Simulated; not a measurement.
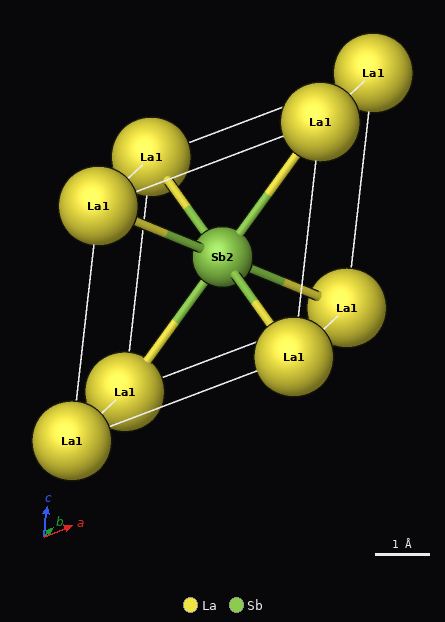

*The structure as given in the input (ball-and-stick view of the reduced cell, seen slightly off an axis; atoms are numbered from 1 in the order of the input).*

Near neighbours in the crystal (not all of them lie inside the picture): La has 6 Sb at 3.25 Å; Sb has 6 La at 3.25 Å.

## LaSb: field-gradient calculation

- system: LaSb (R-3m, 2 atoms in the cell)
- method: DFT, PBEsol, all-electron PAW with datasets made for the crystal, scalar-relativistic, no spin polarisation

The structure derives from an entry of the Crystallography Open Database. It belongs to a series of runs on one base structure; here: equal xy, yz and zx shear strains of +1 %, crystal datasets. Figures and captions count atoms from 1; the log counts them from 0 in places.

**Input file**
```yaml
crystal:
  lattice:
    - [0.03245, 3.261225, 3.261225]
    - [3.261225, 0.03245, 3.261225]
    - [3.261225, 3.261225, 0.03245]
  atoms:
    - { symbol: La, position: [0.0, 0.0, 0.0] }
    - { symbol: Sb, position: [0.5, 0.5, 0.5] }
kpoints:
  mp_grid: { grid: [10, 10, 10] }
scf:
  occupations: { method: fermi_dirac, width: 0.05 }
hamiltonian:
  xc: pbesol
  pseudopotentials: { kind: all_electron, datasets: crystal }
output:
  forces: true
  stress: true
  eigenvalues: true
  efg: { contact_densities: true }
```

Launch command:
```bash
dft run input.yaml --threads 1 --pin off --max-ram 3072MiB --backend cpu --events-out ev --progress --plain --runs-dir out
```

**What the program printed**
```
hamiltonian.pseudopotentials.datasets: crystal makes datasets for this crystal and solves the spheres of its atoms anew in each pass: cutoff 260.0 eV, the density's 1040.0 eV; recipe 38032f4eec95.33, for an error of 0.50 meV an atom under PBE, 1.0 meV for the cell; an energy difference from a run of another recipe may be off by several times the error for the cell, under r2SCAN by more, where some 0.1 meV an atom stays at smaller errors; Sb in spheres of 1.376 Å, 15 of its electrons in bands; La in spheres of 1.376 Å, 11 of its electrons in bands
Sb, La: output.efg is read without spin–orbit coupling, which moves field gradients at and beside such atoms by some per cent and up to a factor of two; PAW files take it under magnetization.noncollinear and magnetization.spin_orbit
Engine: dft, aarch64-unknown-linux-gnu
Pseudopotentials: kind: all_electron
Pseudopotential: La, paw, valence charge 11, recommended cutoff 260 eV (normal), crystal/all_electron/pbesol/scalar/gaussian/La, Koelling and Harmon's equation, gaussian nucleus
Pseudopotential: Sb, paw, valence charge 15, recommended cutoff 260 eV (normal), crystal/all_electron/pbesol/scalar/gaussian/Sb, Koelling and Harmon's equation, gaussian nucleus
Functional definition: PBEsol
  exchange = pbesol_x
  correlation = pbesol_c
Crystal: 2 atoms, lattice volume = 68.335 Å³
Basis set: ecut = 260 eV, 645 PW (Γ), exchange–correlation on 50×50×50 points (8 copies of the dense FFT grid, shifted against one another)
Bands: 17, of which v1, the nominal top of the filled ones, is band 13 counted from 1 (12 counted from 0)
Symmetry: 12 space group operations
Space group: R-3m (ITA 166), of the structure as read, at distance tolerance 4.1e-5 Å
k-points: 116 of 1000
Non-local potential: La, projectors of the file, l = 0: 2, l = 1: 2, l = 2: 1, l = 3: 2
Non-local potential: Sb, projectors of the file, l = 0: 1, l = 1: 1, l = 2: 2
PAW form: soft (Blöchl's): semilocal exchange-correlation on the pseudo side does not see the compensation charge
PAW one-centre angular grid: La, 590 points (default); XC on its mesh's 1849 points in the sphere
PAW one-centre angular grid: Sb, 590 points (default); XC on its mesh's 1863 points in the sphere
Initial density: superposition of atomic densities (neutral atoms: chi_scale 0, normalization atom)
Initial wavefunctions: pseudopotential atomic-orbital guess
Functional: x = pbesol(κ = 0.804, μ = 0.12345679012345678), c = pbesol(β = 0.046)
iter 1 solved again at ethr=1.68e-3 eV; its pass at ethr=1.00e-1 eV (dr2=4.37e-1 eV) is discarded
SCF iter   1: F=—  HF=-407313.805470 eV  |F-HF|=—  |Δ(HF+E_count)|=         —  Δρ=1.96e-2  dr2=3.85e-1  ethr=1.68e-3  ⟨swp⟩=6.6  Hψ=12332  notcnv=0
preconditioner: auto → none  [insulator: Δε(μ)=0.124 eV  Ē_g=10.655 eV  σ=0.050 eV  W_gap=0.50  n_scr=14 (ndim 8)  ℏωp=16.8 eV  f_vac=0.000  D(μ)=0.19/eV (n_scr^D=0)  ε∞_Penn≈3.5]
SCF iter   2: F=—  HF=-407313.738163 eV  |F-HF|=—  |Δ(HF+E_count)|=   6.73e-2  Δρ=8.15e-3  dr2=4.81e-2  ethr=1.48e-3  ⟨swp⟩=4.3  Hψ=5034  notcnv=0  defer=10
SCF iter   3: F=—  HF=-407313.732148 eV  |F-HF|=—  |Δ(HF+E_count)|=   6.02e-3  Δρ=3.77e-3  dr2=1.39e-2  ethr=1.85e-4  ⟨swp⟩=5.5  Hψ=7060  notcnv=0  defer=43
iter 4 solved again at ethr=6.11e-7 eV; its pass at ethr=5.34e-5 eV (dr2=1.59e-4 eV) is discarded
SCF iter   4: F=—  HF=-407313.729592 eV  |F-HF|=—  |Δ(HF+E_count)|=   2.56e-3  Δρ=5.53e-4  dr2=1.37e-4  ethr=6.11e-7  ⟨swp⟩=4.3  Hψ=10489  notcnv=0  defer=7
eigensolver tolerance schedule: the retry pair's looser diagonalisation over-reported the residual by 0.16 of it (diagonalisation noise at 0.16 of the residual, at the tolerance the schedule requests for it); recorded, not acted on — ethr = c·dr2/N_el stays at c = 1.0e-1
SCF iter   5: F=—  HF=-407313.729504 eV  |F-HF|=—  |Δ(HF+E_count)|=   8.74e-5  Δρ=2.18e-4  dr2=1.99e-5  ethr=5.27e-7  ⟨swp⟩=2.1  Hψ=3513  notcnv=0  defer=7
SCF iter   6: F=—  HF=-407313.729492 eV  |F-HF|=—  |Δ(HF+E_count)|=   1.25e-5  Δρ=2.53e-5  dr2=6.13e-7  ethr=7.67e-8  ⟨swp⟩=3.2  Hψ=4558  notcnv=0  defer=4
SCF iter   7: F=—  HF=-407313.729492 eV  |F-HF|=—  |Δ(HF+E_count)|=   1.75e-7  Δρ=5.77e-6  dr2=4.11e-8  ethr=2.36e-9  ⟨swp⟩=4.0  Hψ=4804  notcnv=0  defer=4
SCF iter   8: F=-407313.729492 eV  HF=-407313.729492 eV  |F-HF|=1.51e-9  |Δ(HF+E_count)|=   6.87e-9  Δρ=2.12e-6  dr2=3.50e-9  ethr=1.58e-10  ⟨swp⟩=3.9  Hψ=4839  notcnv=0  defer=3
SCF 1 converged in 8 iterations: F = -407313.729493 eV  dr2 = 3.50e-9
  Residual-converged pass: ⟨swp⟩=4.6  Hψ=6262  notcnv=0  max |occ|·‖R‖ = 5.2e-6 eV (tolerance 5.3e-6 eV)  dr2=3.15e-9  dr2_onsite=3.53e-9  max |Δocc| = 1.1e-9
  greatest PAW one-centre occupation: 0.993 electrons in one spin orbital (limit 2), on the Sb atom at site 1 (counted from 0), in its partial waves of l = 2
```

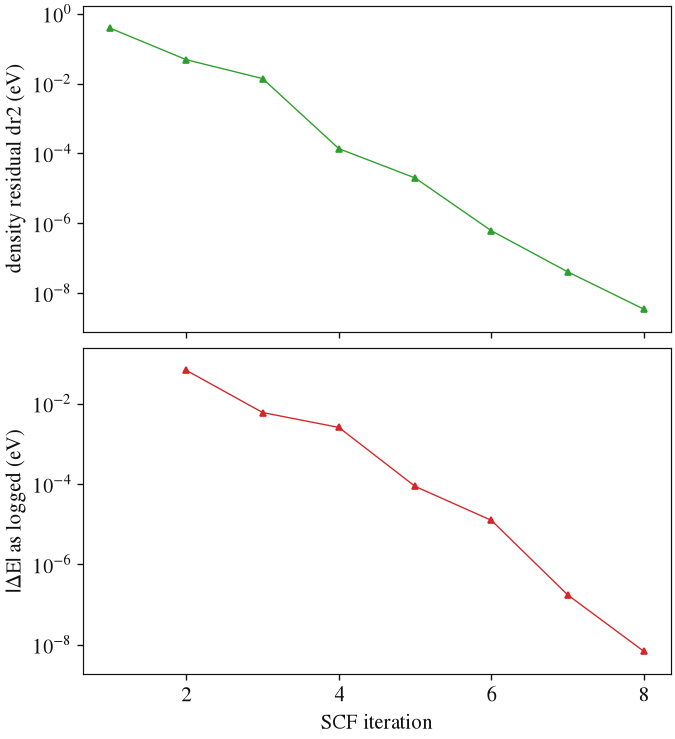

*Convergence of the self-consistent field: density residual dr2 and size of the energy change against the SCF iteration.*

The residual falls at every step.

```
SCF converged after 8 iterations
Free energy (F): -407313.729493 eV
Harris-Foulkes:  -407313.729493 eV  (|F-HF|=1.51e-9)
Internal energy: -407313.727617 eV  (E = F + TS)
E sigma→0 (E₀):  -407313.728555 eV
Entropy (-TS):   -0.001876 eV (-0.938 meV/atom)
Past the cutoff: the bands carry plane waves up to 1.75 times it, of which those up to 1.5 times it add -0.000195 eV an atom, each by itself; the spheres take 0.000286 eV an atom off the energy for waves past 1.75 times it
By the cutoff:   a pressure is off by up to 0.006 GPa (1.2 times the spheres' own share and the shells' term, over an atom's volume, and 0.004 GPa: a bound that held against runs at twice the plane waves)
Past the cutoffs: a stress includes 0.0004 GPa for waves and charges beyond them, in addition to the slope of what the spheres take
In the spheres:  the bands' charges fall short by 1.9e-6 e at most (sound up to 1e-3)
Fermi energy:    12.317206 eV
--- Per-component energies (eV) ---
  E_band       = -142.929983
  E_kinetic    = 348.460104
  E_local      = -1598.584687  (includes V_loc(G=0)·N_el)
  E_nonlocal   = 39.216793
  E_hartree    = 738.734498
  E_xc         = -217.260400
  E_vxc        = -276.474283  (∫ρ·V_xc dr)
  E_paw        = -409618.102958  (= ΣΔE_a)
  E_vpaw       = -5285.721325  (= ΣTr[D̂ρ^β])
  E_ewald      = -2158.895999
  E_smearing   = -0.001876  (= −TS)
  E_closure    = 5152.705031  (closes the sum)
  Σ components = -407313.729493   (vs F -407313.729493, Δ=0.00e0)
  The terms above E_closure are by the made datasets' own strengths, without shells solved beside the bands.
--- Forces (eV/Å), atoms counted from 1 ---
  atom   1  La    -0.00000000    -0.00000000    -0.00000000
  atom   2  Sb    -0.00000000    -0.00000000     0.00000000
  max |Σ_I F_I| component: 3.83e-29 eV/Å
--- Stress (GPa, compression-positive) ---
       -0.933724      -0.189771      -0.189771
       -0.189771      -0.933724      -0.189771
       -0.189771      -0.189771      -0.933724
  P = ⅓ Tr σ = -0.9337 GPa (-9.337 kbar)
--- PAW observables at the nuclei: V_zz in 10²¹ V/m², potentials from the cell's mean, atoms counted from 1 ---
  atom   1  La V_zz =    -0.070726   η = 0.0000   by run symmetry: allowed
            electrostatic potential = -9872.616300 V   contact ρ = 2243568.084213 e/Å³
  atom   2  Sb V_zz =    -0.082522   η = 0.0000   by run symmetry: allowed
            electrostatic potential = -8409.042577 V   contact ρ = 1348004.100644 e/Å³
--- Band table (eV; the first three rows and the last of 116) ---
  k-point 0: bands = ["-20.1653", "-15.2808", "-15.2808", "-15.2521", "-15.2521", "-15.2521", "-3.7728", "-3.7646", "-3.7646", "3.3480", "12.4853", "12.5455", "12.5455", "13.5009", "13.6131"]
  k-point 1: bands = ["-20.1635", "-15.2810", "-15.2809", "-15.2521", "-15.2520", "-15.2520", "-3.8015", "-3.7720", "-3.7654", "3.4570", "11.9850", "12.1466", "12.2078", "13.6082", "13.6626"]
  k-point 2: bands = ["-20.1588", "-15.2815", "-15.2814", "-15.2519", "-15.2516", "-15.2515", "-3.8925", "-3.7730", "-3.7675", "3.7540", "10.9801", "11.5532", "11.6239", "13.6671", "13.9090"]
  k-point 115: bands = ["-20.1479", "-15.2827", "-15.2827", "-15.2515", "-15.2506", "-15.2506", "-4.1125", "-3.7678", "-3.7678", "4.6569", "9.0607", "10.7325", "10.7325", "14.1195", "14.3621"]
```

**Key numbers**

| quantity | value |
| --- | --- |
| outcome | converged |
| space group (tolerance 0.01 Å) | R-3m (166) |
| electrons in bands (core shells apart) | 26 |
| free energy | −407313.7295 eV |
| Fermi energy | 12.317 eV |
| pressure | −0.93 GPa |
| field gradient V_zz (10²¹ V/m²) | La −0.0707, Sb −0.0825 |
| largest force (length of the vector) | under 0.001 eV/Å |
| hardware | 1 thread of Arm Neoverse V2, 24 GiB of memory available, shared host |
| wall time | 22 s |
| peak memory | 0.68 GiB |

**Remarks**

The program warns: the field gradients leave out spin–orbit coupling.
